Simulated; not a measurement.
# Monte Carlo simulation of the spins in EuCu₂Sb₂

EuCu₂Sb₂, tetragonal, space group P4/nmm (No. 129), a = 4.488 Å and c = 10.778 Å. Classical Heisenberg spins (800 of them), simulated by Monte Carlo with exchange couplings computed with PBEsol with a Hubbard term (U − J = 6.0 eV on Eu, a chosen value on which the result depends).

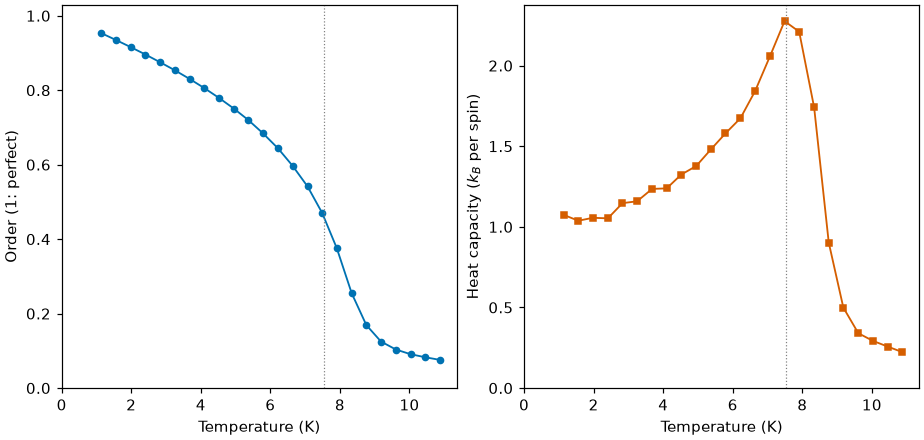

The heat capacity peaks near 7.5 K, where the antiferromagnetic order breaks down. Mean-field theory with the same couplings puts the transition at 10.1 K, about 30 % higher, because it leaves out the fluctuations of neighbouring spins. Couplings and temperature belong to the order that was computed; the real material may order differently. Above the peak a little order remains because the simulated piece of crystal is finite, and the scatter of the points is statistical. Towards low temperature the heat capacity tends to one k_B per spin, not to zero: the spins are classical vectors.

The run (SCF, exchange couplings and bands, from a saved state, PBEsol+U, spin-polarised, EuCu2Sb2, 10 atoms, k-mesh 8×8×4, cutoff 420 eV) took 15 min on 8 threads of Intel Xeon Platinum 8559C (Emerald Rapids), shared host. The earlier runs whose files it reads are not counted.
